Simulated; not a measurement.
## GaN: a failed or faulty run and its cure

System: GaN (4 atoms in the cell).
Method of run 1: DFT, PBE, plane waves, PAW, no spin polarisation.

The structure derives from an entry of the Crystallography Open Database. Some settings of this run were made unusual or wrong on purpose. Text and figures count atoms from 1; the logs count them from 0 in places.

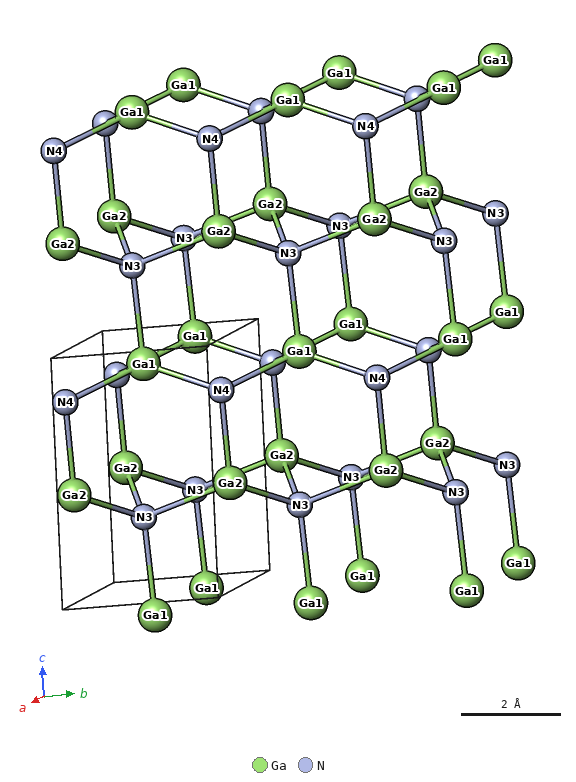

Fig. 1: The input geometry (ball-and-stick view of the cell of the calculation, repeated 2 × 3 × 2, seen slightly off an axis; atoms are numbered from 1 in the order of the input). Near neighbours in the crystal (not all of them lie inside the picture): Ga has 4 N at 1.73 to 2.09 Å; N has 4 Ga at 1.73 to 2.09 Å.

## Input, run 1
```yaml
crystal:
  lattice:
    - [3.2070312163, 0.0065239465, 0.218642226]
    - [-1.5978657047, 2.8138183511, -0.0349525622]
    - [0.3561824364, 0.1398933747, 5.3815409643]
  atoms:
    - { symbol: Ga, position: [0.3624287337, 0.7125223517, 0.9832607063] }
    - { symbol: Ga, position: [0.6523732311, 0.3290567353, 0.5114064487] }
    - { symbol: "N", position: [0.3078118311, 0.6511796409, 0.3710477459] }
    - { symbol: "N", position: [0.677386204, 0.3072412721, 0.8842850991] }
basis:
  ecutwfc: 420
kpoints:
  mp_grid: { grid: [1, 1, 1] }
hamiltonian:
  xc: pbe
scf:
  occupations: { method: gaussian, width: 0.05 }
  max_iter: 60
output:
  forces: true
  eigenvalues: true
  stress: true
```

Launched with:
```bash
dft run input.yaml --threads 1 --pin off --max-ram 2560MiB --backend cpu --events-out ev --progress --plain --runs-dir out
```

Hardware: 1 thread of Intel Xeon (Granite Rapids), 32 GiB of memory available, shared host.

## Output, shortened to warnings, some set-up lines, iterations and results (run 1)
```
Basis set: ecut = 420 eV, 961 PW (Γ), exchange–correlation on 48×48×80 points (8 copies of the dense FFT grid, shifted against one another)
Symmetry: 1 space group operations
k-points: 1
Initial density: superposition of atomic densities (neutral atoms: chi_scale 0, normalization atom), corrected by the library's trained network
[...]
SCF iter   1: F=—  HF=-8320.288420 eV  |F-HF|=—  |Δ(HF+E_count)|=         —  Δρ=1.16e-1  dr2=5.97e0  ethr=1.77e-3  ⟨swp⟩=5.0  Hψ=95  notcnv=0
SCF iter   2: F=—  HF=-8318.563654 eV  |F-HF|=—  |Δ(HF+E_count)|=    1.72e0  Δρ=4.89e-2  dr2=7.39e-1  ethr=1.77e-3  ⟨swp⟩=3.0  Hψ=56  notcnv=0
SCF iter   3: F=—  HF=-8318.576849 eV  |F-HF|=—  |Δ(HF+E_count)|=   1.32e-2  Δρ=7.17e-2  dr2=1.19e0  ethr=1.77e-3  ⟨swp⟩=2.0  Hψ=33  notcnv=0
SCF iter   4: F=—  HF=-8318.532525 eV  |F-HF|=—  |Δ(HF+E_count)|=   4.43e-2  Δρ=6.40e-2  dr2=1.27e0  ethr=1.77e-3  ⟨swp⟩=2.0  Hψ=25  notcnv=0
SCF iter   5: F=—  HF=-8318.511690 eV  |F-HF|=—  |Δ(HF+E_count)|=   2.08e-2  Δρ=3.06e-2  dr2=2.16e-1  ethr=1.77e-3  ⟨swp⟩=1.0  Hψ=22  notcnv=0
[... 5 lines ...]
SCF iter  11: F=—  HF=-8318.511010 eV  |F-HF|=—  |Δ(HF+E_count)|=   4.88e-5  Δρ=6.08e-4  dr2=8.13e-5  ethr=6.98e-7  ⟨swp⟩=2.0  Hψ=36  notcnv=0
SCF iter  12: F=—  HF=-8318.510980 eV  |F-HF|=—  |Δ(HF+E_count)|=   3.01e-5  Δρ=1.71e-4  dr2=7.17e-6  ethr=2.26e-7  ⟨swp⟩=1.0  Hψ=22  notcnv=0
SCF iter  13: F=—  HF=-8318.510980 eV  |F-HF|=—  |Δ(HF+E_count)|=   1.29e-7  Δρ=7.18e-5  dr2=1.35e-6  ethr=1.99e-8  ⟨swp⟩=1.0  Hψ=22  notcnv=0
SCF iter  14: F=-8318.510980 eV  HF=-8318.510980 eV  |F-HF|=1.41e-8  |Δ(HF+E_count)|=   2.86e-8  Δρ=1.09e-5  dr2=4.29e-8  ethr=2.78e-10  ⟨swp⟩=3.0  Hψ=84  notcnv=0
SCF 1 converged in 14 iterations: F = -8318.510980 eV  dr2 = 4.29e-8
SCF converged after 14 iterations
Free energy (F): -8318.510980 eV
Harris-Foulkes:  -8318.510980 eV  (|F-HF|=1.41e-8)
Internal energy: -8318.494630 eV  (E = F + TS)
E sigma→0 (E₀):  -8318.502805 eV
Entropy (-TS):   -0.016350 eV (-4.088 meV/atom)
Fermi energy:    10.969397 eV
--- Per-component energies (eV) ---
  E_band       = -8.375598
  E_kinetic    = 519.923619
  E_local      = -4042.776247  (includes V_loc(G=0)·N_el)
  E_nonlocal   = 957.122354
  E_hartree    = 1861.165365
  E_xc         = -252.650791
  E_vxc        = -262.239799  (∫ρ·V_xc dr)
  E_paw        = -4258.208311  (= ΣΔE_a)
  E_vpaw       = -902.734488  (= ΣTr[D̂ρ^β])
  E_aug_tail   = -0.000031  (compensation charges beyond the density's cutoff)
  E_ewald      = -3103.070588
  E_smearing   = -0.016350  (= −TS)
  E_closure    = -0.000000  (closes the sum)
  Σ components = -8318.510980   (vs F -8318.510980, Δ=0.00e0)
--- Forces (eV/Å), atoms counted from 1 ---
  atom   1  Ga    -0.07123343    -3.58259228     3.23096346
  atom   2  Ga    -0.36284463    -0.43151307     0.56716013
  atom   3  N      0.34645116     0.40985284    -1.55086881
  atom   4  N      0.08764027     3.60439749    -2.24743605
  max |Σ_I F_I| component: 1.81e-4 eV/Å
--- Stress (GPa, compression-positive) ---
       26.049025      -0.371635      -8.305278
       -0.371632      51.953678      -8.601245
       -8.305287      -8.601230       6.505965
  P = ⅓ Tr σ = 28.1696 GPa (281.696 kbar)
```

Q: What should be changed in this input?

A: This input holds a deliberate fault: one k-point for a small cell (`kpoints.mp_grid.grid`). One point cannot sample the zone of a small cell. The program still converged, but the numbers can't be taken as results for the intended system.

A run of the same system that converges differs from this input as follows (lines with − go, lines with + come):
```diff
-  mp_grid: { grid: [1, 1, 1] }
+  mp_grid: { grid: [12, 12, 6] }
-  max_iter: 60
```

## Output, shortened to warnings, some set-up lines, iterations and results (run 2)
```
Basis set: ecut = 420 eV, 961 PW (Γ), exchange–correlation on 48×48×80 points (8 copies of the dense FFT grid, shifted against one another)
Symmetry: 1 space group operations
k-points: 436 of 864 (time reversal used)
Initial density: superposition of atomic densities (neutral atoms: chi_scale 0, normalization atom), corrected by the library's trained network
[...]
SCF iter   1: F=—  HF=-8334.899898 eV  |F-HF|=—  |Δ(HF+E_count)|=         —  Δρ=1.27e-3  dr2=8.04e-4  ethr=1.77e-3  ⟨swp⟩=5.5  Hψ=39328  notcnv=0
SCF iter   2: F=—  HF=-8334.900528 eV  |F-HF|=—  |Δ(HF+E_count)|=   6.31e-4  Δρ=7.01e-4  dr2=2.35e-4  ethr=2.23e-6  ⟨swp⟩=2.0  Hψ=20525  notcnv=0
SCF iter   3: F=—  HF=-8334.900656 eV  |F-HF|=—  |Δ(HF+E_count)|=   1.28e-4  Δρ=2.30e-4  dr2=2.04e-5  ethr=6.54e-7  ⟨swp⟩=2.0  Hψ=15353  notcnv=0
SCF iter   4: F=—  HF=-8334.900654 eV  |F-HF|=—  |Δ(HF+E_count)|=   1.98e-6  Δρ=8.84e-5  dr2=3.40e-6  ethr=5.66e-8  ⟨swp⟩=2.0  Hψ=17440  notcnv=0
SCF iter   5: F=—  HF=-8334.900656 eV  |F-HF|=—  |Δ(HF+E_count)|=   1.97e-6  Δρ=3.60e-5  dr2=7.12e-7  ethr=9.45e-9  ⟨swp⟩=3.0  Hψ=17375  notcnv=0
SCF iter   6: F=—  HF=-8334.900657 eV  |F-HF|=—  |Δ(HF+E_count)|=   5.60e-7  Δρ=1.56e-5  dr2=1.24e-7  ethr=1.98e-9  ⟨swp⟩=2.0  Hψ=12490  notcnv=0
SCF iter   7: F=-8334.900657 eV  HF=-8334.900657 eV  |F-HF|=8.79e-9  |Δ(HF+E_count)|=   4.50e-8  Δρ=5.70e-6  dr2=1.34e-8  ethr=2.78e-10  ⟨swp⟩=4.0  Hψ=32456  notcnv=0
SCF 1 converged in 7 iterations: F = -8334.900657 eV  dr2 = 1.34e-8
SCF converged after 7 iterations
Free energy (F): -8334.900657 eV
Harris-Foulkes:  -8334.900657 eV  (|F-HF|=8.79e-9)
Internal energy: -8334.900657 eV  (E = F + TS)
E sigma→0 (E₀):  -8334.900657 eV
Fermi energy:    9.677671 eV
--- Per-component energies (eV) ---
  E_band       = -39.878712
  E_kinetic    = 490.747204
  E_local      = -4010.512607  (includes V_loc(G=0)·N_el)
  E_nonlocal   = 948.366171
  E_hartree    = 1835.977215
  E_xc         = -256.365555
  E_vxc        = -266.556768  (∫ρ·V_xc dr)
  E_paw        = -4240.042427  (= ΣΔE_a)
  E_vpaw       = -873.877468  (= ΣTr[D̂ρ^β])
  E_aug_tail   = -0.000070  (compensation charges beyond the density's cutoff)
  E_ewald      = -3103.070588
  E_smearing   = -0.000000  (= −TS)
  E_closure    = -0.000000  (closes the sum)
  Σ components = -8334.900657   (vs F -8334.900657, Δ=0.00e0)
--- Forces (eV/Å), atoms counted from 1 ---
  atom   1  Ga     0.00455046    -4.53671779     2.53477406
  atom   2  Ga    -0.74620579    -0.66129302    -1.21926771
  atom   3  N      1.08480681     0.88117142     0.34609921
  atom   4  N     -0.34314572     4.31684355    -1.66160746
  max |Σ_I F_I| component: 5.76e-6 eV/Å
--- Stress (GPa, compression-positive) ---
       -3.161965       1.993481     -11.610386
        1.993481      12.212467     -11.715397
      -11.610386     -11.715397      -7.436750
  P = ⅓ Tr σ = 0.5379 GPa (5.379 kbar)
```

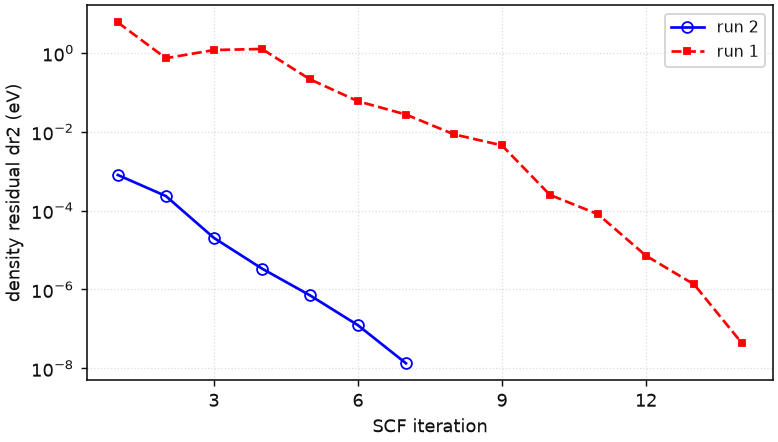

Fig. 2: Convergence of the two runs: density residual dr2 against the SCF iteration. Run 2 takes 7 iterations in all, and run 1 takes 14.

## The two runs side by side

```tsv
quantity	run 1	run 2
outcome	converged	converged
free energy per atom (eV)	−2079.6277	−2083.7252
energy per atom, smearing taken to zero (eV)	−2079.6257	−2083.7252
gap on the mesh (eV)	0.11	0.87
pressure (GPa)	28.17	0.54
largest force (eV/Å)	4.825	5.197
SCF iterations	14	7
irreducible k-points	1	436
plane waves at Γ	961	961
```

The free energy of run 2 is 4097.4 meV per atom lower, which comes mainly from the change of mesh; a solver setting shouldn't move a converged energy. The gap on the mesh goes from 0.11 to 0.87 eV. The pressure goes from 28.17 to 0.54 GPa. The largest force goes from 4.825 to 5.197 eV/Å. The SCF takes 7 iterations against 14. The irreducible k-points go from 1 to 436.

Of two timed runs behind this (inputs of 4 atoms), the shorter took 0.46 s of wall time and the longer 20 s, on one thread of Intel Xeon 6975P-C (Granite Rapids). Among them: PBE single point, 20 s. The machines were shared, so the times are rough. The program was a development build.
